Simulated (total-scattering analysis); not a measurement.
# G(r) of disordered CdS

1000 atoms of disordered CdS at 1200 K were simulated by classical molecular dynamics, Stillinger-Weber II-VI potential (Zhou et al., Phys. Rev. B 88, 085309 (2013)). The density is 4.28 g/cm³. All curves are averages over 8.0 ps. How it was made: 1000 atoms placed at random at 5.1 g/cm³, melted at 2600 K for 8 ps, cooled at 100 K/ps.

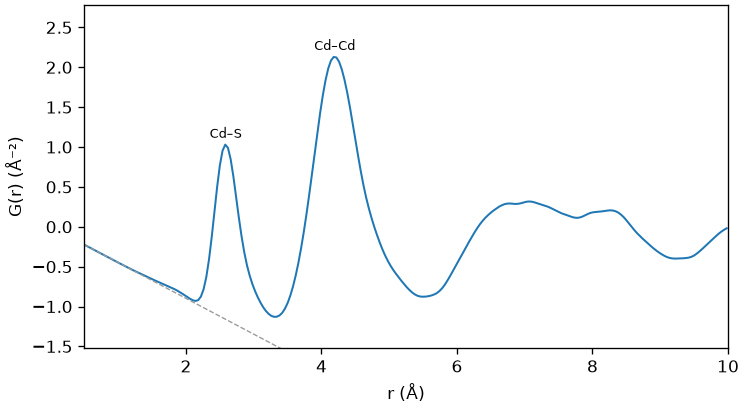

Here the peak at 2.59 Å comes mainly from Cd–S pairs and that at 4.20 Å from Cd–Cd pairs. Each Cd has 3.5 S neighbours up to 3.30 Å, the first minimum of that pair's own function. The dashed line is −4πρ₀r, with 0.0357 atoms per Å³; G(r) runs along it at small r, where there are no pairs. The curve includes the broadening of a measurement up to Q = 25 Å⁻¹ with a Lorch window. It is the one for X-rays.

Measured cost: 1.7 min on 1 thread of Intel Xeon 6975P-C (Granite Rapids), shared host (LAMMPS, dynamics of 71200 steps in all, CdS, 1000 atoms).
